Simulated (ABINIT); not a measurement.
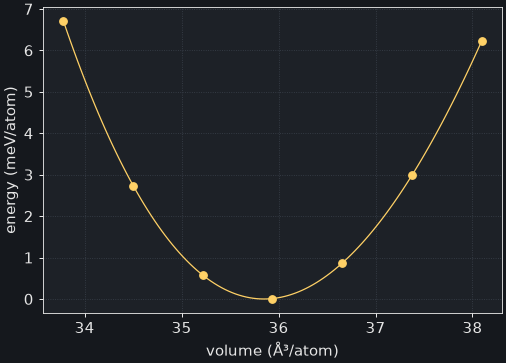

The picture above shows the energy against volume.

Computed with ABINIT 10.8.3: plane-wave DFT, no spin polarisation; energies at scaled volumes of the given cell, shape and fractions fixed, counted from the fit's minimum, third-order Birch-Murnaghan fit. Level: r2SCAN.

### For which of these solids was it computed?
A. TiC, Fm-3m (No. 225)
B. BiTe, Fm-3m (No. 225)
C. KBr, Fm-3m (No. 225)

C, KBr: energy from 0.01 meV/atom to 6.71 meV/atom, V0 35.85 Å³/atom, B0 16 GPa. The others give: TiC, energy from 0.01 meV/atom to 31.80 meV/atom, V0 10.14 Å³/atom, B0 264 GPa; BiTe, energy from 0.01 meV/atom to 22.77 meV/atom, V0 33.9 Å³/atom, B0 50.8 GPa.

For BiTe, limits of the calculation: pressures at fixed basis lie under the slope of the energies; spin-orbit coupling left out, heavy elements.

For KBr, limits of the calculation: meta gga on model core; meta gga on norm conserving file of another functional; pressures at fixed basis lie under the slope of the energies.

For TiC, limits of the calculation: meta gga on model core; meta gga on norm conserving file of another functional; pressures at fixed basis lie under the slope of the energies.

Timing: 3 timed runs behind this (r2SCAN equation of state; inputs of 2 atoms) needed 5.5 to 9 min of wall time each, on 1 to 4 threads or MPI ranks of various Arm Neoverse and Intel Xeon processors. Launch command of the longest: `mpirun --bind-to none -np 4 abinit run.abi > log 2>&1`. The hosts were shared with other jobs, which can slow a run.
